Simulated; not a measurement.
# The hydrogen interstitial H_i (6-fold void) in Rb2SiF6 (Fm-3m) at charge −1

Wanted: the geometry of H_i (6-fold void) at charge −1 in Rb2SiF6 (Fm-3m), and the states that it brings. We take a cell of 72 host atoms with 1 H put in.

Calculated with an electronic-structure code; plane-wave PAW DFT, PBEsol; relaxation and single points of a defect supercell at fixed charge in a uniform background.

### Step 1. Set-up

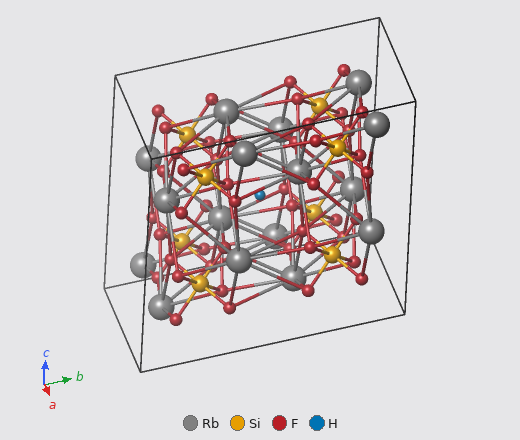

The starting structure, seen slightly off an axis (rubidium grey, silicon orange, fluorine red, hydrogen blue).

The cell holds 73 atoms: 16 Rb, 8 Si, 48 F and 1 H. Its edges and angles: a = 11.901 Å, b = 11.901 Å, c = 11.901 Å, α = 60.0°, β = 60.0°, γ = 60.0°. It derives from Rb2SiF6 (space group Fm-3m). Nearest the centre at fractional (0.250, 0.250, 0.250): H73 at 0.00 Å, F7 at 2.50 Å, F9 at 2.50 Å, F5 at 2.50 Å, F8 at 2.50 Å, F6 at 2.50 Å, F4 at 2.50 Å, Rb37 at 3.64 Å. The cell carries charge −1.

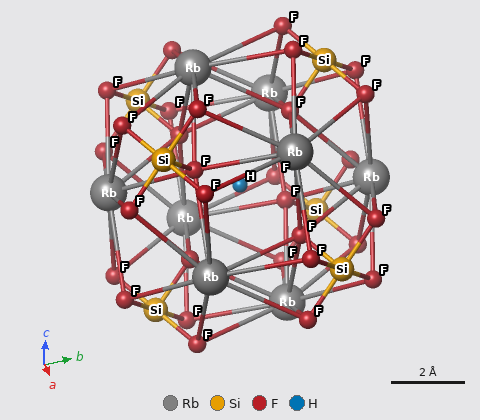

The atoms within 5 Å of the centre.

Screening for the image-charge correction: ε∞ = 1.95, ε0 = 5.53, computed on the host (DFPT, PBEsol).

The cell's shortest repeat is 11.9 Å.

### Step 2. Relaxing the atoms, PBEsol

Random displacements of about 0.05 Å break the site symmetry at the start, so that the relaxation can reach a distorted minimum if there is one. Forces are taken at the zone centre alone. The cell holds 1 electron more than the neutral one, with a uniform background that keeps it neutral on the whole.

File qm1.relax/input.yaml:

```yaml
crystal:
  lattice:
    - [0.0, 8.41537701, 8.41537701]
    - [8.41537701, 0.0, 8.41537701]
    - [8.41537701, 8.41537701, 0.0]
  atoms:
    - { symbol: Rb, position: [0.375, 0.375, 0.375] }
    - { symbol: Rb, position: [0.125, 0.125, 0.125] }
    - { symbol: Si, position: [0.0, 0.0, 0.0] }
    - { symbol: F, position: [0.39864725, 0.10135275, 0.39864725] }
    - { symbol: F, position: [0.10135275, 0.10135275, 0.39864725] }
    - { symbol: F, position: [0.39864725, 0.39864725, 0.10135275] }
    - { symbol: F, position: [0.10135275, 0.39864725, 0.10135275] }
    - { symbol: F, position: [0.10135275, 0.39864725, 0.39864725] }
    - { symbol: F, position: [0.39864725, 0.10135275, 0.10135275] }
    - { symbol: Rb, position: [0.375, 0.375, 0.875] }
    - { symbol: Rb, position: [0.125, 0.125, 0.625] }
    - { symbol: Si, position: [0.0, 0.0, 0.5] }
    - { symbol: F, position: [0.39864725, 0.10135275, 0.89864725] }
    - { symbol: F, position: [0.10135275, 0.10135275, 0.89864725] }
    - { symbol: F, position: [0.39864725, 0.39864725, 0.60135275] }
    - { symbol: F, position: [0.10135275, 0.39864725, 0.60135275] }
    - { symbol: F, position: [0.10135275, 0.39864725, 0.89864725] }
    - { symbol: F, position: [0.39864725, 0.10135275, 0.60135275] }
    - { symbol: Rb, position: [0.375, 0.875, 0.375] }
    - { symbol: Rb, position: [0.125, 0.625, 0.125] }
    - { symbol: Si, position: [0.0, 0.5, 0.0] }
    - { symbol: F, position: [0.39864725, 0.60135275, 0.39864725] }
    - { symbol: F, position: [0.10135275, 0.60135275, 0.39864725] }
    - { symbol: F, position: [0.39864725, 0.89864725, 0.10135275] }
    - { symbol: F, position: [0.10135275, 0.89864725, 0.10135275] }
    - { symbol: F, position: [0.10135275, 0.89864725, 0.39864725] }
    - { symbol: F, position: [0.39864725, 0.60135275, 0.10135275] }
    - { symbol: Rb, position: [0.375, 0.875, 0.875] }
    - { symbol: Rb, position: [0.125, 0.625, 0.625] }
    - { symbol: Si, position: [0.0, 0.5, 0.5] }
    - { symbol: F, position: [0.39864725, 0.60135275, 0.89864725] }
    - { symbol: F, position: [0.10135275, 0.60135275, 0.89864725] }
    - { symbol: F, position: [0.39864725, 0.89864725, 0.60135275] }
    - { symbol: F, position: [0.10135275, 0.89864725, 0.60135275] }
    - { symbol: F, position: [0.10135275, 0.89864725, 0.89864725] }
    - { symbol: F, position: [0.39864725, 0.60135275, 0.60135275] }
    - { symbol: Rb, position: [0.875, 0.375, 0.375] }
    - { symbol: Rb, position: [0.625, 0.125, 0.125] }
    - { symbol: Si, position: [0.5, 0.0, 0.0] }
    - { symbol: F, position: [0.89864725, 0.10135275, 0.39864725] }
    - { symbol: F, position: [0.60135275, 0.10135275, 0.39864725] }
    - { symbol: F, position: [0.89864725, 0.39864725, 0.10135275] }
    - { symbol: F, position: [0.60135275, 0.39864725, 0.10135275] }
    - { symbol: F, position: [0.60135275, 0.39864725, 0.39864725] }
    - { symbol: F, position: [0.89864725, 0.10135275, 0.10135275] }
    - { symbol: Rb, position: [0.875, 0.375, 0.875] }
    - { symbol: Rb, position: [0.625, 0.125, 0.625] }
    - { symbol: Si, position: [0.5, 0.0, 0.5] }
    - { symbol: F, position: [0.89864725, 0.10135275, 0.89864725] }
    - { symbol: F, position: [0.60135275, 0.10135275, 0.89864725] }
    - { symbol: F, position: [0.89864725, 0.39864725, 0.60135275] }
    - { symbol: F, position: [0.60135275, 0.39864725, 0.60135275] }
    - { symbol: F, position: [0.60135275, 0.39864725, 0.89864725] }
    - { symbol: F, position: [0.89864725, 0.10135275, 0.60135275] }
    - { symbol: Rb, position: [0.875, 0.875, 0.375] }
    - { symbol: Rb, position: [0.625, 0.625, 0.125] }
    - { symbol: Si, position: [0.5, 0.5, 0.0] }
    - { symbol: F, position: [0.89864725, 0.60135275, 0.39864725] }
    - { symbol: F, position: [0.60135275, 0.60135275, 0.39864725] }
    - { symbol: F, position: [0.89864725, 0.89864725, 0.10135275] }
    - { symbol: F, position: [0.60135275, 0.89864725, 0.10135275] }
    - { symbol: F, position: [0.60135275, 0.89864725, 0.39864725] }
    - { symbol: F, position: [0.89864725, 0.60135275, 0.10135275] }
    - { symbol: Rb, position: [0.875, 0.875, 0.875] }
    - { symbol: Rb, position: [0.625, 0.625, 0.625] }
    - { symbol: Si, position: [0.5, 0.5, 0.5] }
    - { symbol: F, position: [0.89864725, 0.60135275, 0.89864725] }
    - { symbol: F, position: [0.60135275, 0.60135275, 0.89864725] }
    - { symbol: F, position: [0.89864725, 0.89864725, 0.60135275] }
    - { symbol: F, position: [0.60135275, 0.89864725, 0.60135275] }
    - { symbol: F, position: [0.60135275, 0.89864725, 0.89864725] }
    - { symbol: F, position: [0.89864725, 0.60135275, 0.60135275] }
    - { symbol: H, position: [0.25, 0.25, 0.25] }
  host:
    repeats: [2, 2, 2]
    atoms:
      - { symbol: Rb, position: [0.75, 0.75, 0.75] }
      - { symbol: Rb, position: [0.25, 0.25, 0.25] }
      # ... 7 more atoms of the perfect host
total_charge: -1
basis:
  ecutwfc: 420
  xc_grid: 2
hamiltonian:
  xc: pbesol
kpoints:
  mp_grid: { grid: [1, 1, 1] }
scf:
  occupations: { method: fixed }
  max_iter: 80
output:
  forces: true
  charged_corrections:
    epsilon: 1.95
    static_epsilon: 5.53
    defect_position: [0.25, 0.25, 0.25]
relax:
  f_tol: 0.02
  max_steps: 80
  random_displacement: { amplitude: 0.05, seed: 8095 }
checkpoint:
  write: "../qm1.relax.run"
  compress: false
  write_wavefunctions: true
  write_every: 100000
```

Launch:

```console
$ dft run input.yaml --threads 4 --pin off --max-ram 6594MiB --backend cpu --events-out ev --progress --plain --runs-dir out
```

Numbers of over 12 decimals in the logs are rounded to 6 here.

Output:

```text
[... repeated set-up lines and file paths are left out, and long positions are rounded to six places ...]
Engine: dft, aarch64-unknown-linux-gnu
Pseudopotentials: kind: paw
Pseudopotential: Rb, paw, valence charge 9, recommended cutoff 420 eV (normal), Rb.paw
Pseudopotential: Si, paw, valence charge 4, recommended cutoff 420 eV (normal), Si.paw
Pseudopotential: F, paw, valence charge 7, recommended cutoff 420 eV (normal), F.paw
Pseudopotential: H, paw, valence charge 1, recommended cutoff 420 eV (normal), H.paw
Functional definition: PBEsol
  exchange = pbesol_x
  correlation = pbesol_c
Crystal: 73 atoms, lattice volume = 1191.930 Å³
Basis set: ecut = 420 eV, 23289 PW (Γ), exchange–correlation on 160×160×160 points (8 copies of the dense FFT grid, shifted against one another)
Bands: 330, of which v1, the nominal top of the filled ones, is band 257 counted from 1 (256 counted from 0)
Symmetry: 1 space group operations
k-points: 1
Non-local potential: Rb, projectors of the file, l = 0: 3, l = 1: 2, l = 2: 2
Non-local potential: Si, projectors of the file, l = 0: 2, l = 1: 2, l = 2: 2
Non-local potential: F, projectors of the file, l = 0: 2, l = 1: 2, l = 2: 1
Non-local potential: H, projectors of the file, l = 0: 2, l = 1: 1
PAW form: soft (Blöchl's): semilocal exchange-correlation on the pseudo side does not see the compensation charge
PAW frozen core: Rb, regenerated for the run's functional, and the local potential with it (the file was generated under x = pbe(κ = 0.804, μ = 0.219515), c = pbe(β = 0.066725))
PAW frozen core: Si, regenerated for the run's functional, and the local potential with it (the file was generated under x = pbe(κ = 0.804, μ = 0.219515), c = pbe(β = 0.066725))
PAW frozen core: F, regenerated for the run's functional, and the local potential with it (the file was generated under x = pbe(κ = 0.804, μ = 0.219515), c = pbe(β = 0.066725))
PAW one-centre angular grid: Rb, 110 points (default); XC on 64 Gauss nodes
PAW one-centre angular grid: Si, 110 points (default); XC on 64 Gauss nodes
PAW one-centre angular grid: F, 110 points (default); XC on 64 Gauss nodes
PAW one-centre angular grid: H, 110 points (default); XC on 64 Gauss nodes
Initial density: superposition of atomic densities (neutral atoms scaled as one to the charged cell's electrons: chi_scale 0, normalization atom), corrected by the library's trained network
Initial wavefunctions: pseudopotential atomic-orbital guess
Functional: x = pbesol(κ = 0.804, μ = 0.123457), c = pbesol(β = 0.046)
SCF iter   1: F=—  HF=-94968.766069 eV  |F-HF|=—  |Δ(HF+E_count)|=         —  Δρ=2.12e-2  dr2=6.90e0  ethr=1.77e-3  ⟨swp⟩=5.0  Hψ=1167  notcnv=0  defer=68
preconditioner: auto → Resta (q_TF=auto, 2.371 Å⁻¹)  ε∞=2.7  [insulator: Δε(μ)=4.005 eV  Ē_g=18.541 eV  n_scr=282 (ndim 8)  ℏωp=24.4 eV  f_vac=0.160  ε∞_Penn≈2.7]
SCF iter   2: F=—  HF=-94966.545510 eV  |F-HF|=—  |Δ(HF+E_count)|=    2.22e0  Δρ=5.13e-3  dr2=9.84e-1  ethr=1.34e-3  ⟨swp⟩=2.0  Hψ=486  notcnv=0  defer=65
SCF iter   3: F=—  HF=-94966.335637 eV  |F-HF|=—  |Δ(HF+E_count)|=   2.10e-1  Δρ=4.05e-3  dr2=1.60e-1  ethr=1.91e-4  ⟨swp⟩=3.0  Hψ=422  notcnv=0  defer=71
SCF iter   4: F=—  HF=-94966.328565 eV  |F-HF|=—  |Δ(HF+E_count)|=   7.07e-3  Δρ=1.37e-3  dr2=4.63e-2  ethr=3.11e-5  ⟨swp⟩=2.0  Hψ=346  notcnv=0  defer=71
SCF iter   5: F=—  HF=-94966.333723 eV  |F-HF|=—  |Δ(HF+E_count)|=   5.16e-3  Δρ=1.28e-3  dr2=2.19e-2  ethr=9.02e-6  ⟨swp⟩=3.0  Hψ=436  notcnv=0  defer=71
SCF iter   6: F=—  HF=-94966.332524 eV  |F-HF|=—  |Δ(HF+E_count)|=   1.20e-3  Δρ=6.56e-4  dr2=9.97e-3  ethr=4.26e-6  ⟨swp⟩=2.0  Hψ=370  notcnv=0  defer=71
SCF iter   7: F=—  HF=-94966.333294 eV  |F-HF|=—  |Δ(HF+E_count)|=   7.70e-4  Δρ=1.29e-4  dr2=4.07e-4  ethr=1.94e-6  ⟨swp⟩=2.0  Hψ=268  notcnv=0  defer=70
SCF iter   8: F=-94966.333280 eV  HF=-94966.333284 eV  |F-HF|=3.96e-6  |Δ(HF+E_count)|=   9.69e-6  Δρ=2.95e-5  dr2=8.37e-6  ethr=1.95e-9  ⟨swp⟩=4.0  Hψ=1181  notcnv=0
SCF 1 converged in 8 iterations: F = -94966.333280 eV  dr2 = 8.37e-6
  greatest PAW one-centre occupation: 0.973 electrons in one spin orbital (limit 2), on the Rb atom at site 0 (counted from 0), in its partial waves of l = 0
relax step   1: F+E_penalty+E_count = -94966.33328026 eV  Δ(F+E_penalty+E_count) = +0.000e0 eV  max|allowed force component| = 2.405e0 eV/Å  Δτ_max = 0.0000 Å  (8 SCF iters, dr2 threshold 1.00e-5 eV, accepted)
[... the SCF cycles and remarks between the steps are left out from here to the last step ...]
relax step   2: F+E_penalty+E_count = -94967.30045248 eV  Δ(F+E_penalty+E_count) = -9.672e-1 eV  max|allowed force component| = 1.520e0 eV/Å  Δτ_max = 0.1998 Å  (7 SCF iters, dr2 threshold 1.00e-4 eV, accepted)
relax step   3: F+E_penalty+E_count = -94967.74251326 eV  Δ(F+E_penalty+E_count) = -4.421e-1 eV  max|allowed force component| = 1.526e-1 eV/Å  Δτ_max = 0.0987 Å  (6 SCF iters, dr2 threshold 1.00e-4 eV, accepted)
relax step   4: F+E_penalty+E_count = -94967.75428075 eV  Δ(F+E_penalty+E_count) = -1.177e-2 eV  max|allowed force component| = 2.657e-2 eV/Å  Δτ_max = 0.0192 Å  (7 SCF iters, dr2 threshold 1.46e-6 eV, accepted)
SCF iter   1: F=—  HF=-94967.753827 eV  |F-HF|=—  |Δ(HF+E_count)|=         —  Δρ=7.65e-4  dr2=3.36e-3  ethr=9.16e-6  ⟨swp⟩=5.0  Hψ=714  notcnv=0  defer=69
SCF iter   2: F=—  HF=-94967.753152 eV  |F-HF|=—  |Δ(HF+E_count)|=   6.75e-4  Δρ=3.61e-4  dr2=6.71e-4  ethr=6.54e-7  ⟨swp⟩=2.0  Hψ=502  notcnv=0  defer=69
SCF iter   3: F=—  HF=-94967.753047 eV  |F-HF|=—  |Δ(HF+E_count)|=   1.04e-4  Δρ=8.57e-5  dr2=6.08e-5  ethr=1.31e-7  ⟨swp⟩=2.0  Hψ=493  notcnv=0  defer=67
SCF iter   4: F=—  HF=-94967.754988 eV  |F-HF|=—  |Δ(HF+E_count)|=   1.94e-3  Δρ=2.82e-5  dr2=7.81e-6  ethr=1.18e-8  ⟨swp⟩=2.0  Hψ=505  notcnv=0  defer=65
SCF iter   5: F=—  HF=-94967.754987 eV  |F-HF|=—  |Δ(HF+E_count)|=   7.91e-7  Δρ=6.85e-6  dr2=5.37e-7  ethr=1.52e-9  ⟨swp⟩=2.0  Hψ=497  notcnv=0  defer=65
SCF iter   6: F=—  HF=-94967.754988 eV  |F-HF|=—  |Δ(HF+E_count)|=   1.70e-7  Δρ=4.19e-6  dr2=1.26e-7  ethr=1.95e-11  ⟨swp⟩=5.0  Hψ=1124  notcnv=0
SCF iter   7: F=-94967.754988 eV  HF=-94967.754988 eV  |F-HF|=3.09e-9  |Δ(HF+E_count)|=   1.10e-8  Δρ=9.27e-7  dr2=8.73e-9  ethr=1.95e-11  ⟨swp⟩=4.0  Hψ=938  notcnv=0
SCF 5 converged in 7 iterations: F = -94967.754988 eV  dr2 = 8.73e-9
relax step   5: F+E_penalty+E_count = -94967.75498753 eV  Δ(F+E_penalty+E_count) = -7.068e-4 eV  max|allowed force component| = 2.097e-3 eV/Å  Δτ_max = 0.0095 Å  (7 SCF iters, accepted)
NSCF: frozen V_eff on 1 k-points
the band table was solved once a step of the walk had ended and its energy, with any forces and stress, was formed, with the checks that follow a solve (1480 applications of the Hamiltonian). They found nothing against the state; [...]
SCF converged after 7 iterations
Free energy (F): -94967.754988 eV
Harris-Foulkes:  -94967.754988 eV  (|F-HF|=3.09e-9)
Internal energy: -94967.754988 eV  (E = F + TS)
E sigma→0 (E₀):  -94967.754988 eV
Fermi energy:    6.315312 eV
--- Per-component energies (eV) ---
  E_band       = -3411.530208
  E_kinetic    = 13452.701423
  E_local      = -43418.177934  (includes V_loc(G=0)·N_el)
  E_nonlocal   = 6511.634528
  E_hartree    = 15668.021023
  E_xc         = -6330.092633
  E_vxc        = -7490.049601  (∫ρ·V_xc dr)
  E_paw        = -54406.344249  (= ΣΔE_a)
  E_vpaw       = -3803.782412  (= ΣTr[D̂ρ^β])
  E_aug_tail   = 0.095917  (compensation charges beyond the density's cutoff)
  E_ewald      = -26449.861525
  E_core_change = 4.268464  (= ΣΔE_core)
  E_smearing   = -0.000000  (= −TS)
  E_closure    = -0.000000  (closes the sum)
  E_deformation_potential = -11.816102  (in the stress; not in F)
  Σ components = -94967.754988   (vs F -94967.754988, Δ=0.00e0)
--- Forces (eV/Å), atoms counted from 1 ---
  atom   1  Rb     0.00024253     0.00001916     0.00033955
  atom   2  Rb    -0.00016079    -0.00047661    -0.00004756
  [... 1 atom left out ...]
  atom   4  F      0.00006620     0.00209718    -0.00014235
  atom   5  F     -0.00038313    -0.00010433    -0.00143737
  atom   6  F      0.00041606    -0.00056573     0.00201566
  atom   7  F     -0.00057195    -0.00187153    -0.00071397
  atom   8  F      0.00162969    -0.00019062    -0.00057079
  atom   9  F     -0.00189143    -0.00035986    -0.00009505
  atom  10  Rb     0.00019240     0.00045201    -0.00022947
  atom  11  Rb    -0.00002458     0.00003556     0.00010881
  [... 61 atoms left out ...]
  atom  73  H      0.00028088    -0.00030976     0.00034028
  max |Σ_I F_I| component: 4.06e-6 eV/Å
--- Charged-cell corrections in eV (Makov–Payne, q = -1.000 e, ε = 5.530) ---
  F (periodic)     = -94967.754988  (uncorrected; the corrections below are reported, never added to it)
  E_corr1          = +0.354666  (monopole, q²α_M/2εL)
  F Makov-Payne    = -94967.400322  (F + E_corr1; no measured alignment; for a localised charge, not one spread in a band: unchecked)
  no potential alignment in this run, which stands beside a crystal: run the host's input off dft write-host-input, and read the two finished runs by dft place-levels (neither reads a slab, a wire or a sheet, whose cell leaves a vacuum)
--- Band table (eV) ---
  k-point 0: bands = ["-21.6660", "-21.5859", "-21.5858", "-21.5856", [... 322 left out ...] "13.1689", "13.1823", "13.1827", "13.1938"]
--- Relaxed structure (5 steps of the walk, 5 accepted, 0 SCFs on fresh bases) ---
  F+E_penalty+E_count = -94967.75498753 eV   max|allowed force component| = 2.097e-3 eV/Å
  atoms:
    - { symbol: Rb, position: [0.368366, 0.368616, 0.368934] }
    - { symbol: Rb, position: [0.129940, 0.130343, 0.130683] }
    [... 1 atom left out ...]
    - { symbol: F, position: [0.407330, 0.090918, 0.409006] }
    - { symbol: F, position: [0.091409, 0.092431, 0.407811] }
    - { symbol: F, position: [0.408101, 0.408491, 0.091259] }
    - { symbol: F, position: [0.091044, 0.407463, 0.092780] }
    - { symbol: F, position: [0.090718, 0.407831, 0.408527] }
    - { symbol: F, position: [0.406863, 0.091366, 0.092417] }
    - { symbol: Rb, position: [0.368591, 0.368937, 0.892933] }
    - { symbol: Rb, position: [0.130158, 0.130561, 0.608182] }
    [... 61 atoms left out ...]
    - { symbol: H, position: [0.251897, 0.250752, 0.249341] }
```

Wall time 36 s (4 threads of Arm Neoverse V2, shared host); peak memory 1.5 GiB; 2.3 min of CPU time.

The steps of the relaxation:

| step | energy less that of the first step (eV) | largest force component (eV/Å) |
| --- | --- | --- |
| 1 | 0.0000 | 2.4054 |
| 2 | -0.9672 | 1.5203 |
| 3 | -1.4092 | 0.1526 |
| 4 | -1.4210 | 0.0266 |
| 5 | -1.4217 | 0.0021 |

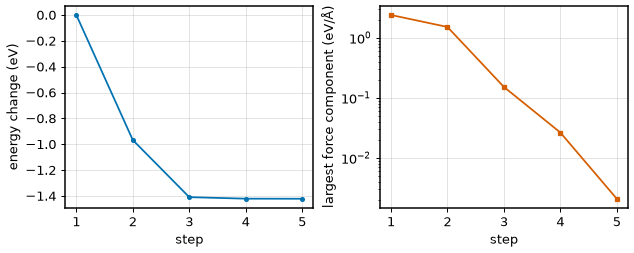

Energy and largest force along the relaxation.

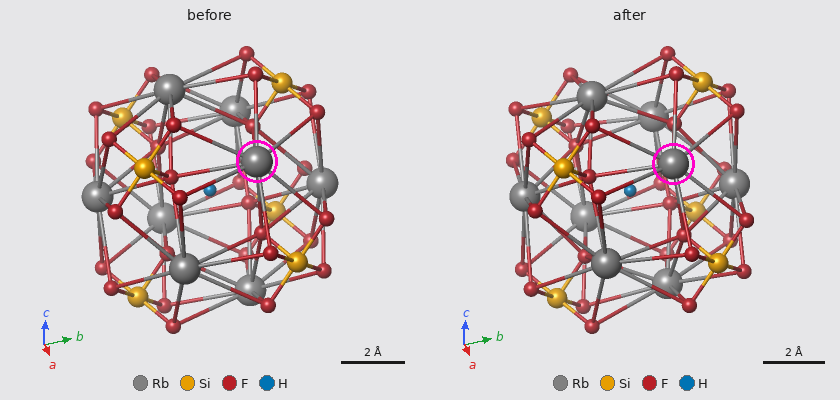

Before and after: the atoms that start within 5 Å of the centre. Rb1, which moves most, is ringed if it is among them.

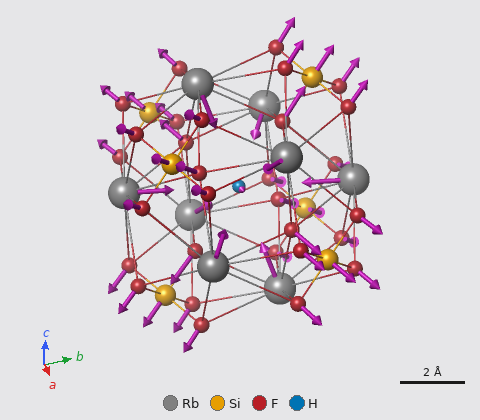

Displacements in the relaxation from the typed sites near the centre, exaggerated, the mean shift taken out; the longest in the cell stands for 0.18 Å.

The atoms that moved most (Å, from the sites as typed, ahead of the random displacement, the mean shift of all atoms taken out):

| atom | dx | dy | dz | length |
| --- | --- | --- | --- | --- |
| Rb1 | -0.105 | -0.104 | -0.104 | 0.181 |
| Rb38 | 0.103 | -0.103 | -0.103 | 0.179 |
| Rb20 | -0.100 | 0.101 | -0.098 | 0.173 |
| Rb10 | 0.100 | 0.100 | -0.099 | 0.172 |
| F6 | -0.002 | -0.002 | 0.168 | 0.168 |
| Rb11 | -0.095 | -0.095 | 0.096 | 0.165 |
| Rb19 | 0.096 | -0.095 | 0.095 | 0.165 |
| F4 | -0.001 | 0.163 | -0.009 | 0.163 |

The largest force component ends at 0.0021 eV/Å, within the tolerance of 0.02 eV/Å. The energy fell by 1.42 eV, counted from the randomly displaced start.

Neighbours of H73 at the end:

| atom | distance (Å) |
| --- | --- |
| F6 | 2.642 |
| F4 | 2.652 |
| F8 | 2.662 |
| F9 | 2.662 |
| F7 | 2.671 |
| F5 | 2.683 |
| Rb1 | 3.439 |
| Rb38 | 3.442 |
| Rb20 | 3.463 |
| Rb10 | 3.463 |
| Rb11 | 3.487 |
| Rb19 | 3.488 |

(Part 1 of 2 ends here.)

[Logs are printed without paths, hosts, clocks, repeated set-up lines and the standing remarks that a program may print on its own settings, such as how far it seeks lower states.]

[Hosts, paths, dates, database ids (printed as entryN), source tags and the programs' standing remarks are cut or masked in the printed files.]

[A defect's name tells the site on which it was built; relaxed atoms can leave that site.]

[For some hosts the program warned that the k-mesh of the response run may be too coarse for force constants and the static dielectric constant; such warnings are not shown here.]
